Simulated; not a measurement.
## Ti (P6_3/mmc): phonon-mediated transition temperature

What Tc do the phonons of Ti (P6_3/mmc) give, and how does it depend on μ*? The cell shown first is a relaxed one, from steps not shown here.

Method: DFT PBE, scalar-relativistic, plane waves, PAW.

## (1) The cell after earlier relaxation steps

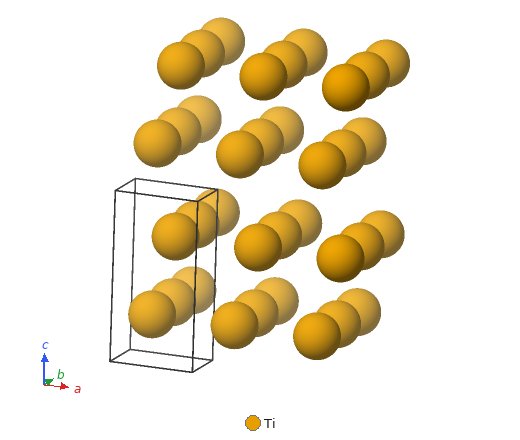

The cell as given, slightly off an axis (titanium orange). 3×3×2 cells are drawn.

As a file:

```cif
data_structure
_symmetry_space_group_name_H-M 'P6_3/mmc'
_symmetry_Int_Tables_number 194
_cell_length_a 2.9379
_cell_length_b 2.9379
_cell_length_c 4.6526
_cell_angle_alpha 90.000
_cell_angle_beta 90.000
_cell_angle_gamma 120.000
_cell_volume 34.78
loop_
_atom_site_label
_atom_site_type_symbol
_atom_site_symmetry_multiplicity
_atom_site_Wyckoff_symbol
_atom_site_fract_x
_atom_site_fract_y
_atom_site_fract_z
_atom_site_occupancy
Ti1 Ti 2 c 0.33333 0.66667 0.25000 1
```

## (2) Electron–phonon run: q 3×3×2, k 9×9×6, scattering 12×12×8

The run that gives the couplings also evaluates McMillan's and Allen and Dynes's formulas and, where asked, the Eliashberg equations, over a range of μ*.

Input file input.yaml:

```yaml
crystal:
  lattice:
    - [2.9378679815, 0.0, 0.0]
    - [-1.4689339908, 2.544268305, 0.0]
    - [0.0, 0.0, 4.6526365682]
  atoms:
    - { symbol: Ti, position: [0.3333333333, 0.6666666667, 0.25] }
    - { symbol: Ti, position: [0.6666666667, 0.3333333333, 0.75] }
kpoints:
  mp_grid: { grid: [9, 9, 6] }
hamiltonian:
  xc: pbe
scf:
  occupations: { method: methfessel_paxton, width: 0.2 }
output:
  eigenvalues: true
phonons:
  method: dfpt
  qmesh: [3, 3, 2]
  temperatures: { t_max: 1000, t_step: 50 }
  qpath:
    path:
      - [[0.0, 0.0, 0.0], [0.5, 0.0, 0.0], [0.33333333, 0.33333333, 0.0], [0.0, 0.0, 0.0], [0.0, 0.0, 0.5], [0.5, 0.0, 0.5], [0.33333333, 0.33333333, 0.5], [0.0, 0.0, 0.5]]
      - [[0.5, 0.0, 0.5], [0.5, 0.0, 0.0]]
      - [[0.33333333, 0.33333333, 0.5], [0.33333333, 0.33333333, 0.0]]
    npoints: 10
  electrical_resistivity:
    mesh: [12, 12, 8]
    temperatures: [20.0, 50.0, 80.0, 100.0, 150.0, 200.0, 273.0, 300.0, 400.0, 500.0, 600.0, 800.0]
  superconductivity: { mesh: [12, 12, 8] }
```

Run with:

```console
> dft run input.yaml --threads 4 --pin off --max-ram 10240MiB --backend cpu --events-out ev --progress --plain --runs-dir out
```

Numbers of over 12 decimals in the logs are rounded to 6 here.

The program printed:

```text
Engine: dft, x86_64-unknown-linux-gnu
Pseudopotentials: kind: paw
Pseudopotential: Ti, paw, valence charge 12, recommended cutoff 420 eV (normal), Ti.paw
Functional definition: PBE
  parameter kappa = 0.804
  parameter beta = 0.066725
  exchange = pbe_x(kappa = kappa, mu = beta*pi^2/3)
  correlation = pbe_c(beta = beta)
Crystal: 2 atoms, lattice volume = 34.777 Å³
Basis set: ecut = 420 eV, 687 PW (Γ), exchange–correlation on 40×40×64 points (8 copies of the dense FFT grid, shifted against one another)
Bands: 16, of which v1, the nominal top of the filled ones, is band 12 counted from 1 (11 counted from 0)
Symmetry: 24 space group operations
k-points: 48 of 486
Non-local potential: Ti, projectors of the file, l = 0: 3, l = 1: 2, l = 2: 3, l = 3: 1
PAW form: soft (Blöchl's): semilocal exchange-correlation on the pseudo side does not see the compensation charge
PAW one-centre angular grid: Ti, 590 points (default); XC on 64 Gauss nodes
Initial density: superposition of atomic densities (neutral atoms: chi_scale 0, normalization atom), corrected by the library's trained network
Initial wavefunctions: pseudopotential atomic-orbital guess
Functional: x = pbe(κ = 0.804, μ = 0.219515), c = pbe(β = 0.066725)
SCF iter   1: F=—  HF=-4999.336613 eV  |F-HF|=—  |Δ(HF+E_count)|=         —  Δρ=5.42e-3  dr2=4.89e-3  ethr=1.77e-3  ⟨swp⟩=4.4  Hψ=6690  notcnv=0
automatic band count: the SCF goes on with 20 bands, as 16 were too few: they end inside the smearing window of the response
preconditioner: auto → none  [metal: Δε(μ)=0.021 eV  Ē_g=4.127 eV  σ=0.200 eV  W_gap=0.09  n_scr=8 (ndim 8)  ℏωp=17.8 eV  f_vac=0.000  D(μ)=1.57/eV (n_scr^D=22)  sad-step TF]
SCF iter   2: F=—  HF=-4999.335300 eV  |F-HF|=—  |Δ(HF+E_count)|=   1.31e-3  S|Δr|=    0.00e0  Δρ=2.76e-3  dr2=1.46e-3  ethr=2.04e-5  ⟨swp⟩=1.0  Hψ=1344  notcnv=0
SCF iter   3: F=—  HF=-4999.335325 eV  |F-HF|=—  |Δ(HF+E_count)|=   2.52e-5  S|Δr|=    0.00e0  Δρ=3.13e-4  dr2=1.35e-5  ethr=6.09e-6  ⟨swp⟩=2.4  Hψ=1227  notcnv=0
SCF iter   4: F=—  HF=-4999.335330 eV  |F-HF|=—  |Δ(HF+E_count)|=   4.98e-6  S|Δr|=    0.00e0  Δρ=6.81e-5  dr2=1.14e-6  ethr=5.61e-8  ⟨swp⟩=2.4  Hψ=1487  notcnv=0
SCF iter   5: F=—  HF=-4999.335327 eV  |F-HF|=—  |Δ(HF+E_count)|=   3.36e-6  S|Δr|=    0.00e0  Δρ=7.58e-6  dr2=7.33e-9  ethr=4.74e-9  ⟨swp⟩=3.0  Hψ=1629  notcnv=0
SCF iter   6: F=—  HF=-4999.335327 eV  |F-HF|=—  |Δ(HF+E_count)|=   5.96e-9  S|Δr|=    0.00e0  Δρ=4.93e-7  dr2=4.62e-11  ethr=3.05e-11  ⟨swp⟩=2.0  Hψ=1080  notcnv=0
SCF iter   7: F=-4999.335327 eV  HF=-4999.335327 eV  |F-HF|=0.00e0  |Δ(HF+E_count)|=  1.82e-12  S|Δr|=    0.00e0  Δρ=4.84e-8  dr2=2.27e-13  ethr=1.00e-12  ⟨swp⟩=6.2  Hψ=3556  notcnv=0
SCF 1 converged in 7 iterations: F = -4999.335327 eV  dr2 = 2.27e-13
  greatest PAW one-centre occupation: 0.999 electrons in one spin orbital (limit 2), on the Ti atom at site 1 (counted from 0), in its partial waves of l = 0
NSCF: frozen V_eff on 48 k-points
NSCF: frozen V_eff on 100 k-points
DFPT response loops at q = (0, 0, 0) (fractional): preconditioner auto → Kerker (q_TF=auto, 2.565 Å⁻¹) (partly filled bands, converged f_vac=0.000); β = 1.00, the filter's whole step (`scf.mixing.beta` (0.50) is not read by the response loops under this deck's `scf.mixing.preconditioner`; to damp them name `kerker` or `kerker_dos`, under which they read `scf.mixing.beta`, and type it under 1.00, their step now; both keys bind the ground state too); Broyden in place of MSR1
NSCF: frozen V_eff on 200 k-points
DFPT response loops at q = (0, 0, -0.5) (fractional): mixed as the last ones told, above
NSCF: frozen V_eff on 360 k-points
DFPT response loops at q = (0, 0.333333, 0) (fractional): mixed as the last ones told, above
NSCF: frozen V_eff on 360 k-points
DFPT response loops at q = (0, 0.333333, -0.5) (fractional): mixed as the last ones told, above
NSCF: frozen V_eff on 360 k-points
DFPT response loops at q = (0.333333, 0.333333, 0) (fractional): mixed as the last ones told, above
NSCF: frozen V_eff on 360 k-points
DFPT response loops at q = (0.333333, 0.333333, -0.5) (fractional): mixed as the last ones told, above
Bands: 20, of which v1, the nominal top of the filled ones, is band 12 counted from 1 (11 counted from 0)
SCF iter   1: F=—  HF=-4999.336613 eV  |F-HF|=—  |Δ(HF+E_count)|=         —  Δρ=5.42e-3  dr2=4.89e-3  ethr=1.77e-3  ⟨swp⟩=4.4  Hψ=3903  notcnv=0
SCF iter   2: F=—  HF=-4999.335300 eV  |F-HF|=—  |Δ(HF+E_count)|=   1.31e-3  S|Δr|=    0.00e0  Δρ=2.76e-3  dr2=1.46e-3  ethr=2.04e-5  ⟨swp⟩=1.0  Hψ=1344  notcnv=0
SCF iter   3: F=—  HF=-4999.335325 eV  |F-HF|=—  |Δ(HF+E_count)|=   2.52e-5  S|Δr|=    0.00e0  Δρ=3.13e-4  dr2=1.35e-5  ethr=6.09e-6  ⟨swp⟩=2.4  Hψ=1227  notcnv=0
SCF iter   4: F=—  HF=-4999.335330 eV  |F-HF|=—  |Δ(HF+E_count)|=   4.98e-6  S|Δr|=    0.00e0  Δρ=6.81e-5  dr2=1.14e-6  ethr=5.61e-8  ⟨swp⟩=2.4  Hψ=1487  notcnv=0
SCF iter   5: F=—  HF=-4999.335327 eV  |F-HF|=—  |Δ(HF+E_count)|=   3.36e-6  S|Δr|=    0.00e0  Δρ=7.58e-6  dr2=7.33e-9  ethr=4.74e-9  ⟨swp⟩=3.0  Hψ=1629  notcnv=0
SCF iter   6: F=—  HF=-4999.335327 eV  |F-HF|=—  |Δ(HF+E_count)|=   5.96e-9  S|Δr|=    0.00e0  Δρ=4.93e-7  dr2=4.62e-11  ethr=3.05e-11  ⟨swp⟩=2.0  Hψ=1080  notcnv=0
SCF iter   7: F=-4999.335327 eV  HF=-4999.335327 eV  |F-HF|=0.00e0  |Δ(HF+E_count)|=  1.82e-12  S|Δr|=    0.00e0  Δρ=4.80e-8  dr2=2.26e-13  ethr=1.00e-12  ⟨swp⟩=2.0  Hψ=1729  notcnv=0
SCF 2 converged in 7 iterations: F = -4999.335327 eV  dr2 = 2.26e-13
NSCF: frozen V_eff on 48 k-points
NSCF: frozen V_eff on 48 k-points
[...]
SCF converged after 7 iterations
Stability not checked: this state was not tested for a lower state beside it, because cold or Methfessel-Paxton smearing, or corrected tetrahedra, fill the levels in a way that the test cannot read (fill_not_monotonic; see scf.lower_state_search)
Free energy (F): -4999.335327 eV
Harris-Foulkes:  -4999.335327 eV  (|F-HF|=0.00e0)
Internal energy: -4999.344099 eV  (E = F + TS)
E sigma→0 (E₀):  -4999.337520 eV
Entropy (-TS):   0.008772 eV (4.386 meV/atom)
Fermi energy:    13.356351 eV
Step filling:    the computed levels leave a gap of 0.0739 eV = 0.4 smearing widths at the electron count; against every level under it full and every level over it empty, smearing changes F+E_penalty+E_count by +2.615 meV and its σ→0 estimate by +0.422 meV
--- Per-component energies (eV) ---
  E_band       = -315.451861
  E_kinetic    = 544.632487
  E_local      = -1626.800587  (includes V_loc(G=0)·N_el)
  E_nonlocal   = 16.033937
  E_hartree    = 668.093869
  E_xc         = -194.927404
  E_vxc        = -243.862725  (∫ρ·V_xc dr)
  E_paw        = -2095.089101  (= ΣΔE_a)
[...]
800.00      1.3980e2              no      1.3802e2      1.3802e2      1.4337e2        1.6204e2          1.2722e2
  mean free path at 20 K (of a tensor a third of its trace): 6276 nm by what each carries, 2417 by the Fermi surface alone
  Hall coefficient in a weak field at 20 K (a third of the trace): (none: it, or that of a finer mesh, parts from a neighbouring mesh's by over half of the finer one's) (as a tensor it moves by 55.7 % between the two finest meshes); by each state's relaxation time: 1.041e-9 m³/C; by a constant relaxation time: -2.505e-11 m³/C
  mean free path at 50 K (of a tensor a third of its trace): 84.1 nm by what each carries, 55.6 by the Fermi surface alone
  Hall coefficient in a weak field at 50 K (a third of the trace): 2.531e-10 m³/C (as a tensor it moves by 39.8 % between the two finest meshes); by each state's relaxation time: 1.595e-10 m³/C; by a constant relaxation time: -2.475e-11 m³/C
  mean free path at 80 K (of a tensor a third of its trace): 20.8 nm by what each carries, 16.6 by the Fermi surface alone
  mean free path at 100 K (of a tensor a third of its trace): 12.8 nm by what each carries, 10.7 by the Fermi surface alone
  Hall coefficient in a weak field at 100 K (a third of the trace): (none: it, or that of a finer mesh, parts from a neighbouring mesh's by over half of the finer one's) (as a tensor it moves by 55.1 % between the two finest meshes); by each state's relaxation time: 2.902e-11 m³/C; by a constant relaxation time: -2.450e-11 m³/C
  mean free path at 150 K (of a tensor a third of its trace): 6.40 nm by what each carries, 5.60 by the Fermi surface alone
  Hall coefficient in a weak field at 150 K (a third of the trace): 1.873e-11 m³/C (as a tensor it moves by 44.8 % between the two finest meshes); by each state's relaxation time: 1.204e-11 m³/C; by a constant relaxation time: -2.457e-11 m³/C
  mean free path at 200 K (of a tensor a third of its trace): 4.33 nm by what each carries, 3.84 by the Fermi surface alone
  Hall coefficient in a weak field at 200 K (a third of the trace): 1.033e-11 m³/C (as a tensor it moves by 41.2 % between the two finest meshes); by each state's relaxation time: 6.334e-12 m³/C; by a constant relaxation time: -2.474e-11 m³/C
  mean free path at 273 K (of a tensor a third of its trace): 2.99 nm by what each carries, 2.65 by the Fermi surface alone
  Hall coefficient in a weak field at 273 K (a third of the trace): 3.948e-12 m³/C (as a tensor it moves by 39.1 % between the two finest meshes); by each state's relaxation time: 9.281e-13 m³/C; by a constant relaxation time: -2.516e-11 m³/C
  mean free path at 300 K (of a tensor a third of its trace): 2.69 nm by what each carries, 2.39 by the Fermi surface alone
  Hall coefficient in a weak field at 300 K (a third of the trace): 1.951e-12 m³/C (as a tensor it moves by 38.6 % between the two finest meshes); by each state's relaxation time: -9.317e-13 m³/C; by a constant relaxation time: -2.538e-11 m³/C
  mean free path at 400 K (of a tensor a third of its trace): 1.97 nm by what each carries, 1.74 by the Fermi surface alone
  Hall coefficient in a weak field at 400 K (a third of the trace): -5.021e-12 m³/C (as a tensor it moves by 37.2 % between the two finest meshes); by each state's relaxation time: -7.688e-12 m³/C; by a constant relaxation time: -2.647e-11 m³/C
  mean free path at 500 K (of a tensor a third of its trace): 1.56 nm by what each carries, 1.37 by the Fermi surface alone
  Hall coefficient in a weak field at 500 K (a third of the trace): -1.164e-11 m³/C (as a tensor it moves by 35.8 % between the two finest meshes); by each state's relaxation time: -1.424e-11 m³/C; by a constant relaxation time: -2.784e-11 m³/C
  mean free path at 600 K (of a tensor a third of its trace): 1.29 nm by what each carries, 1.12 by the Fermi surface alone
  Hall coefficient in a weak field at 600 K (a third of the trace): -1.780e-11 m³/C (as a tensor it moves by 34.0 % between the two finest meshes); by each state's relaxation time: -2.038e-11 m³/C; by a constant relaxation time: -2.916e-11 m³/C
  mean free path at 800 K (of a tensor a third of its trace): 0.965 nm by what each carries, 0.829 by the Fermi surface alone
  Hall coefficient in a weak field at 800 K (a third of the trace): -2.721e-11 m³/C (as a tensor it moves by 30.4 % between the two finest meshes); by each state's relaxation time: -2.967e-11 m³/C; by a constant relaxation time: -3.028e-11 m³/C
  the resistivity times a path that all electrons share, by the Fermi surface of the deck's mesh alone (a third of the trace): 1.157e-15 Ω·m²
  not converged in the mesh (λ; λ_tr; the resistivity at 20 K by 181.28 %; the resistivity at 50 K by 39.10 %; the resistivity at 80 K by 27.14 %; the resistivity at 100 K by 26.22 %; the resistivity at 150 K by 25.10 %; the resistivity at 200 K by 24.24 %; the resistivity at 273 K by 23.24 %; the resistivity at 300 K by 22.93 %; the resistivity at 400 K by 21.75 %; the resistivity at 500 K by 20.52 %; the resistivit [...]
  vibrations of 18 cells: unjudged by the run; compare a larger repeat
  the changes of the potential over all sites missed a rigid shift's by 0.00 % (the site terms' by 0.05 %)
  at the force constants' own smearing the fine mesh and the k-points of their solves give squared frequencies that differ by 55.5 % of the larger at the most, at (0.3333, 0.3333, -0.5)
--- Superconductivity: potentials and phonons of a 3×3×2 supercell ---
           mesh         λ    ħω_log (meV)  μ* declared at (meV)
        12×12×8    0.5710          15.882               19.413
          6×6×4    0.6687          13.493               18.268
  λ by the species' shares of the modes' patterns: Ti 0.5710
  with the Fermi level up to 35.1 meV (the hardest mode) off, states and modes as they are: density of states 0.8422 to 1.0587 /eV of one spin and cell, λ 0.5201 to 0.6745
  transition temperature on the deck's mesh (K), isotropic and anisotropic, restricted to the Fermi surface (FSR) and over the full bandwidth (FBW), and the last with the density of states resolved in a narrower window:
        μ*   McMillan   Allen–Dynes      iso. FSR      iso. FBW    aniso. FSR    aniso. FBW  narrow window
      0.08      4.496         4.634         4.253         4.262         4.563         4.605          4.601
      0.10      3.610         3.711         3.310         3.315         3.640         3.669          3.664
      0.12      2.815         2.887         2.502         2.508         2.846         2.871          2.863
      0.13      2.454         2.514         2.148         2.156         2.498         2.521          2.513
      0.14      2.119         2.169         1.828         1.838         2.181         2.204          2.194
      0.16      1.528         1.561         1.281         1.296         1.637         1.660          1.648
      0.20      0.665         0.677         0.537         0.558         0.874         0.898          0.883
  isotope coefficients −∂ln Tc/∂ln M under μ* = 0.13, the force constants as they are, of the isotropic transitions restricted to the Fermi surface and over the full bandwidth: Ti 0.367 and 0.369
  gaps at the Fermi level over the full bandwidth under μ* = 0.1, 0.917 K: 0.304 to 0.739 meV
  gaps at the Fermi level over the full bandwidth under μ* = 0.13, 0.630 K: 0.180 to 0.527 meV
  gaps at the Fermi level over the full bandwidth under μ* = 0.16, 0.415 K: 0.097 to 0.361 meV
  not converged in the mesh (λ, the transition temperature): between neighbouring meshes, the two finest first, λ moves by 17.10 % and the anisotropic transition temperature over the full bandwidth at μ* = 0.13 by 62.39 %; converged means that the two finest part by at most 2.00 % and 5.00 %
  vibrations of 18 cells: unjudged by the run; compare a larger repeat
  the changes of the potential over all sites missed a rigid shift's by 0.00 % (the site terms' by 0.05 %)
  at the force constants' own smearing the fine mesh and the k-points of their solves give squared frequencies that differ by 55.5 % of the larger at the most, at (0.3333, 0.3333, -0.5)
```

Elapsed: 3.4 min, on 4 threads of Intel Xeon Platinum 8375C at 2.90GHz (Ice Lake), shared host; peak memory 2.1 GiB; 12 min of CPU time.

Reading the cycles: dr2 is the Hartree energy of the density residual (eV), the measure of convergence; HF is the Harris–Foulkes estimate of the energy, which meets the free energy F at convergence.

Numbers from this step:

| Item | Value |
| --- | --- |
| volume per atom | 17.39 Å³ |
| metallic on mesh | yes |
| gap on the k-mesh | 0 eV |
| zero point energy | 0.06888 eV/cell |
| share of imaginary modes in the plain interpolation between solved wavevectors | 0 |
| highest frequency, solved or plainly interpolated | 286.8 cm⁻¹ |
| Debye temperature (second moment) | 360 K |
| resistivity at 300 K | 48.67 μΩ cm, mean of the axes |
| coupling constant λ | 0.571 |
| density of states at the Fermi level | 0.9069 states/eV a spin and cell |
| log mean phonon energy ħω_log | 15.88 meV |
| transport coupling constant λ_tr | 0.6144, 0.6144, 0.6634 (xx, yy, zz) |
| Drude plasma energy | 3.893, 3.893, 3.786 eV (xx, yy, zz) |
| resistivity times mean free path | 12.15, 12.15, 10.41 × 10⁻¹⁶ Ω m² (xx, yy, zz) |
| second-moment phonon energy ħω₂ | 19.41 meV |
| coupling λ by branch | 0.193, 0.135, 0.0599, 0.0675, 0.0571, 0.0591 (branches by rank of frequency) |

Transition temperatures:

```tsv
μ*	McMillan Tc (K)	Allen–Dynes Tc (K)	isotropic Fermi-surface Tc (K)	isotropic full bandwidth Tc (K)	anisotropic Fermi-surface Tc (K)	anisotropic full bandwidth Tc (K)	anisotropic narrow window Tc (K)
0.08	4.5	4.63	4.25	4.26	4.56	4.6	4.6
0.1	3.61	3.71	3.31	3.32	3.64	3.67	3.66
0.12	2.82	2.89	2.5	2.51	2.85	2.87	2.86
0.13	2.45	2.51	2.15	2.16	2.5	2.52	2.51
0.14	2.12	2.17	1.83	1.84	2.18	2.2	2.19
0.16	1.53	1.56	1.28	1.3	1.64	1.66	1.65
0.2	0.665	0.677	0.537	0.558	0.874	0.898	0.883
```

(Part 1 of 2 ends here.)

[Logs are printed without paths, hosts, clocks, repeated set-up lines and the standing remarks that a program may print on its own settings, such as how far it seeks lower states.]

[Hosts, paths, dates, database ids (printed as entryN), source tags and the programs' standing remarks are cut or masked in the printed files.]
